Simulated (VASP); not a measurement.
Run report: ZnPt, geometry relaxation (part 1 of 2)

System: ZnPt (P4/mmm, 2 atoms in the cell).
Method: Kohn-Sham DFT of a periodic cell, PBEsol, VASP PAW PBE potentials, recommended, no spin polarisation (VASP 6.6.1).

The structure derives from an entry of the Crystallography Open Database.

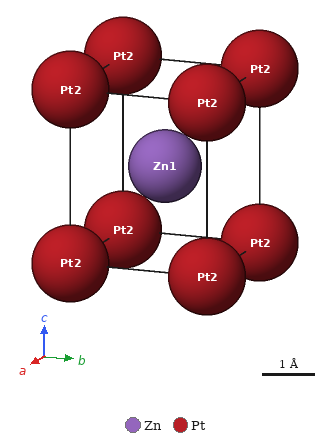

*The structure as given in the input (spheres-only view of the cell of the calculation, seen slightly off an axis; atoms are numbered from 1 in the order of the input).*

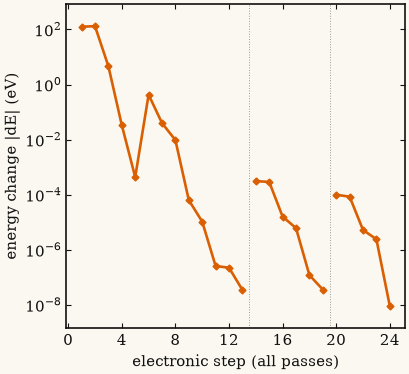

*Convergence of the self-consistent field: energy change |dE| against the electronic step. Each stretch between dotted lines is the SCF of one geometry step of a relaxation.*

The 3 ionic steps take 5 to 13 electronic steps each. The density is held fixed in the first few steps, and dE rises again when its update begins.

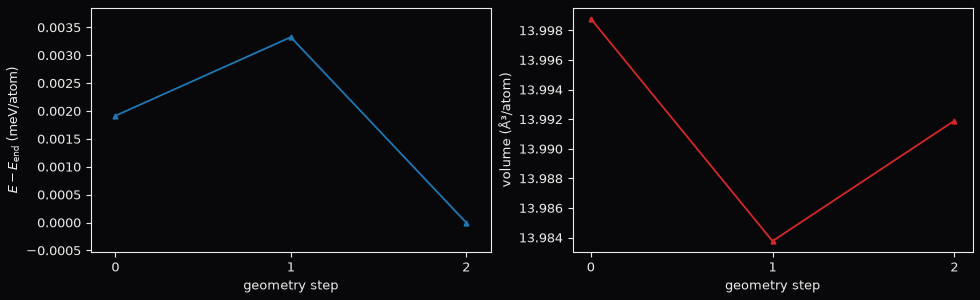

*Progress of the relaxation, step by step (steps are counted from 0).*

The atoms keep their places (all moves are under 0.005 Å). The cell doesn't change. The space group stays P4/mmm (No. 123). The energy falls by next to nothing (0.0 meV per atom) in 2 geometry steps. All forces vanish by symmetry, so only the cell relaxes. (Atoms are counted from 1 in the order of the input.)

The input and output of the run follow.

## INCAR
```
SYSTEM = ZnPt
  ALGO = Normal
  EDIFF = 1E-7
  EDIFFG = -0.005
  ENCUT = 600
  GGA = PS
  IBRION = 2
  ISIF = 3
  ISMEAR = 1
  LASPH = .TRUE.
  LCHARG = .FALSE.
  LREAL = .FALSE.
  LWAVE = .FALSE.
  NELM = 80
  NSW = 90
  PREC = Accurate
  SIGMA = 0.1
```

## KPOINTS
```
k-points
0
G
  14 14 10
  0 0 0
```

## POSCAR
```
ZnPt                                    
1.0
    2.8367348367      0.0000000000      0.0000000000
    0.0000000000      2.8367348367      0.0000000000
    0.0000000000      0.0000000000      3.4792309553
  Zn              Pt            
     1     1
Direct
     0.5000000000000000    0.5000000000000000    0.5000000000000000
     0.0000000000000000    0.0000000000000000    0.0000000000000000
```

Launched with:
```bash
cat potpaw_PBE.64/Zn/POTCAR potpaw_PBE.64/Pt/POTCAR > POTCAR
mpirun -np 1 vasp_std > vasp.out
```

## OSZICAR
```
N       E                     dE             d eps       ncg     rms          rms(c)
DAV:   1     0.126062681576E+03    0.12606E+03   -0.12554E+04  6616   0.221E+03
DAV:   2    -0.550775264904E+01   -0.13157E+03   -0.12657E+03  6872   0.364E+02
DAV:   3    -0.101178481419E+02   -0.46101E+01   -0.45810E+01  7698   0.731E+01
DAV:   4    -0.101514106912E+02   -0.33563E-01   -0.33558E-01  7635   0.545E+00
DAV:   5    -0.101518453250E+02   -0.43463E-03   -0.43463E-03  7845   0.655E-01    0.110E+01
DAV:   6    -0.972304055741E+01    0.42880E+00   -0.12960E+00  7418   0.237E+01    0.570E+00
DAV:   7    -0.968312396145E+01    0.39917E-01   -0.57603E-02  9463   0.341E+00    0.246E+00
DAV:   8    -0.967352249900E+01    0.96015E-02   -0.95656E-03  7601   0.115E+00    0.145E-01
DAV:   9    -0.967345894429E+01    0.63555E-04   -0.45715E-04  8724   0.456E-01    0.565E-02
DAV:  10    -0.967344842099E+01    0.10523E-04   -0.87710E-05  7211   0.985E-02    0.176E-02
DAV:  11    -0.967344867922E+01   -0.25823E-06   -0.11329E-05  7663   0.391E-02    0.446E-03
DAV:  12    -0.967344845673E+01    0.22249E-06   -0.82327E-07  7922   0.137E-02    0.104E-03
DAV:  13    -0.967344849168E+01   -0.34949E-07   -0.26350E-08  3835   0.321E-03
   1 F= -.96734485E+01 E0= -.96734491E+01  d E =-.967345E+01
       N       E                     dE             d eps       ncg     rms          rms(c)
DAV:   1    -0.967375923295E+01   -0.31078E-03   -0.44903E-03  6809   0.132E+00    0.123E-01
DAV:   2    -0.967346796053E+01    0.29127E-03   -0.96586E-04  7691   0.730E-01    0.404E-02
DAV:   3    -0.967345193711E+01    0.16023E-04   -0.18807E-05  8931   0.654E-02    0.216E-02
DAV:   4    -0.967344582123E+01    0.61159E-05   -0.59002E-06  9473   0.533E-02    0.249E-03
DAV:   5    -0.967344570098E+01    0.12025E-06   -0.10775E-06  7189   0.157E-02    0.975E-04
DAV:   6    -0.967344566510E+01    0.35875E-07   -0.51461E-08  3422   0.364E-03
   2 F= -.96734457E+01 E0= -.96734466E+01  d E =0.282657E-05
       N       E                     dE             d eps       ncg     rms          rms(c)
DAV:   1    -0.967354498711E+01   -0.99286E-04   -0.13047E-03  6823   0.714E-01    0.665E-02
DAV:   2    -0.967345997565E+01    0.85011E-04   -0.28124E-04  7670   0.392E-01    0.220E-02
DAV:   3    -0.967345473559E+01    0.52401E-05   -0.54752E-06  8983   0.357E-02    0.118E-02
DAV:   4    -0.967345232770E+01    0.24079E-05   -0.17271E-06  9416   0.288E-02    0.135E-03
DAV:   5    -0.967345231867E+01    0.90295E-08   -0.28880E-07  4682   0.843E-03
   3 F= -.96734523E+01 E0= -.96734531E+01  d E =-.382700E-05
```

## Parts of OUTCAR
```
SYSTEM = ZnPt
   EDIFF = 1E-7
   EDIFFG = -0.005
   ENCUT = 600
   GGA = PS
   IBRION = 2
   ISIF = 3
   ISMEAR = 1
   LASPH = .TRUE.
   LREAL = .FALSE.
   NELM = 80
   NSW = 90
   PREC = Accurate

 ion  position               nearest neighbor table
   1  0.500  0.500  0.500-   2 2.66   2 2.66   2 2.66   2 2.66   2 2.66   2 2.66   2 2.66   2 2.66

   2  0.000  0.000  0.000-   1 2.66   1 2.66   1 2.66   1 2.66   1 2.66   1 2.66   1 2.66   1 2.66

  LATTYP: Found a simple tetragonal cell.
 ALAT       =     2.8367348367
 C/A-ratio  =     1.2264914261

  Lattice vectors:

 A1 = (   2.8367348367,   0.0000000000,   0.0000000000)
 A2 = (   0.0000000000,   2.8367348367,   0.0000000000)
 A3 = (   0.0000000000,   0.0000000000,   3.4792309553)

Analysis of symmetry for initial positions (statically):
=====================================================================
 Subroutine PRICEL returns:
 Original cell was already a primitive cell.

 Routine SETGRP: Setting up the symmetry group for a
 simple tetragonal supercell.

 Subroutine GETGRP returns: Found 16 space group operations
 (whereof 16 operations were pure point group operations)
 out of a pool of 16 trial point group operations.

The static configuration has the point symmetry D_4h.

Analysis of symmetry for dynamics (positions and initial velocities):
=====================================================================
 Subroutine PRICEL returns:
 Original cell was already a primitive cell.

 Routine SETGRP: Setting up the symmetry group for a
 simple tetragonal supercell.

 Subroutine GETGRP returns: Found 16 space group operations
 (whereof 16 operations were pure point group operations)
 out of a pool of 16 trial point group operations.

The dynamic configuration has the point symmetry D_4h.

 Subroutine INISYM returns: Found 16 space group operations
 (whereof 16 operations are pure point group operations),
 and found     1 'primitive' translations

----------------------------------------------------------------------------------------

                                     Primitive cell

  volume of cell :      27.9976

  direct lattice vectors                    reciprocal lattice vectors
     2.836734837  0.000000000  0.000000000     0.352517968  0.000000000  0.000000000
     0.000000000  2.836734837  0.000000000     0.000000000  0.352517968  0.000000000
     0.000000000  0.000000000  3.479230955     0.000000000  0.000000000  0.287419839

  length of vectors
     2.836734837  2.836734837  3.479230955     0.352517968  0.352517968  0.287419839

  position of ions in fractional coordinates (direct lattice)
     0.500000000  0.500000000  0.500000000
     0.000000000  0.000000000  0.000000000

  ion indices of the primitive-cell ions
   primitive index   ion index
                 1           1
                 2           2

----------------------------------------------------------------------------------------

 KPOINTS: k-points

Automatic generation of k-mesh.
 Grid dimensions read from file:
 generate k-points for:   14   14   10

 Generating k-lattice:

  Cartesian coordinates                     Fractional coordinates (reciprocal lattice)
     0.025179855  0.000000000  0.000000000     0.071428571  0.000000000  0.000000000
     0.000000000  0.025179855  0.000000000     0.000000000  0.071428571  0.000000000
     0.000000000  0.000000000  0.028741984     0.000000000  0.000000000  0.100000000

  Length of vectors
     0.025179855  0.025179855  0.028741984

  Shift w.r.t. Gamma in fractional coordinates (k-lattice)
     0.000000000  0.000000000  0.000000000

 Subroutine IBZKPT returns following result:
 ===========================================

 Found    216 irreducible k-points:

 Following reciprocal coordinates:
            Coordinates               Weight
  0.000000  0.000000  0.000000      1.000000
  0.071429  0.000000  0.000000      4.000000
  0.142857  0.000000  0.000000      4.000000
  0.214286  0.000000  0.000000      4.000000
  0.285714  0.000000  0.000000      4.000000
  0.357143  0.000000  0.000000      4.000000
  0.428571  0.000000  0.000000      4.000000
  0.500000  0.000000  0.000000      2.000000
  0.071429  0.071429  0.000000      4.000000
  0.142857  0.071429  0.000000      8.000000
  0.214286  0.071429  0.000000      8.000000
  0.285714  0.071429  0.000000      8.000000
  0.357143  0.071429  0.000000      8.000000
  0.428571  0.071429  0.000000      8.000000
  0.500000  0.071429  0.000000      4.000000
  0.142857  0.142857  0.000000      4.000000
  0.214286  0.142857  0.000000      8.000000
  0.285714  0.142857  0.000000      8.000000
  0.357143  0.142857  0.000000      8.000000
  0.428571  0.142857  0.000000      8.000000
  0.500000  0.142857  0.000000      4.000000
  0.214286  0.214286  0.000000      4.000000
  0.285714  0.214286  0.000000      8.000000
  0.357143  0.214286  0.000000      8.000000
 [... further k-points ...]
   k-points           NKPTS =    216   k-points in BZ     NKDIM =    216   number of bands    NBANDS=     15
   number of dos      NEDOS =    301   number of ions     NIONS =      2
   total plane-waves  NPLWV =  16128
   dimension x,y,z NGX =    24 NGY =   24 NGZ =   28
   dimension x,y,z NGXF=    48 NGYF=   48 NGZF=   56
   ions per type =               1   1
   NGX,Y,Z   is equivalent  to a cutoff of  14.07, 14.07, 13.38 a.u.
   NGXF,Y,Z  is equivalent  to a cutoff of  28.13, 28.13, 26.76 a.u.
 SYSTEM =  ZnPt
   PREC   = accura    normal or accurate (medium, high low for compatibility)
   ISTART =      0    job   : 0-new  1-cont  2-samecut
   ICHARG =      2    charge: 1-file 2-atom 10-const
   ISPIN  =      1    spin polarized calculation?
   LNONCOLLINEAR =      F non collinear calculations
   LSORBIT =      F    spin-orbit coupling
   LASPH  =      T    aspherical Exc in radial PAW
   ENCUT  =  600.0 eV  44.10 Ry    6.64 a.u.   5.67  5.67  6.95*2*pi/ulx,y,z
   NELM   =     80;   NELMIN=  2; NELMDL= -5     # of ELM steps
   EDIFF  = 0.1E-06   stopping-criterion for ELM
   LREAL  =      F    real-space projection
   EDIFFG = -.5E-02   stopping-criterion for IOM
   NSW    =     90    number of steps for IOM
   IBRION =      2    ionic relax: 0-MD 1-quasi-New 2-CG
   NFREE  =      1    steps in history (QN), initial steepest desc. (CG)
   ISIF   =      3    stress and relaxation
   ISYM   =      2    0-nonsym 1-usesym 2-fastsym
   POTIM  = 0.5000    time-step for ionic-motion
   TEBEG  =    0.0;   TEEND  =   0.0 temperature during run
   PSTRESS=    0.0 pullay stress
   NELECT =      22.0000    total number of electrons
   NUPDOWN=      -1.0000    fix difference up-down
   EMIN   =  10.00;   EMAX   =-10.00  energy-range for DOS
   EFERMI =   0.00;   METHOD = LEGACY
   ISMEAR =     1;   SIGMA  =   0.10  broadening in eV -4-tet -1-fermi 0-gaus
   EFERMI_NEDOS =   21; number of points for ismear=-14 and -15
   IALGO  =     38    algorithm
   IMIX   =      4    mixing-type and parameters
     AMIX     =   0.40;   BMIX     =  1.00
     AMIX_MAG =   1.60;   BMIX_MAG =  1.00
  volume/ion in A,a.u.               =      14.00        94.47
  Fermi-wavevector in a.u.,A,eV,Ry     =   1.510690  2.854791 31.051020  2.282186
  Thomas-Fermi vector in A             =   2.620847
   LORBIT       =      0    0 simple, 1 ext, 2 COOP (PROOUT), +10 PAW based schemes
   GGA     = PS    functional components
   LHFCALC =     F    Hartree Fock is set to
   AEXX    =    0.0000 exact exchange contribution
   IVDW    =     0    specifies the selected vdW correction
   LEPSILON=     F    determine dielectric tensor
   LRPA    =     F    only Hartree local field effects (RPA)
 conjugate gradient relaxation of ions
 non-spin polarized calculation
 Methfessel and Paxton  Order N= 1 SIGMA  =   0.10
  energy-cutoff  :      600.00
  volume of cell :       28.00
 maximum number of plane-waves:       952
 NGX is ok and might be reduce to    24
   NGX = 11   NGY = 11   NGZ = 13

--------------------------------------- Ionic step        1  -------------------------------------------

 number of electron      22.0000020 magnetization

 Free energy of the ion-electron system (eV)
  ---------------------------------------------------
  ext. energy  EPLUGINS =         0.00000000
  ---------------------------------------------------
  free energy    TOTEN  =        -9.67344849 eV

  energy without entropy =       -9.67345025  energy(sigma->0) =       -9.67344908
```

Run time: the PBEsol cell relaxation behind this (2 atoms in its input) took 56 s of wall time on one MPI rank of Intel Xeon 6975P-C (Granite Rapids). The host was shared with other jobs.
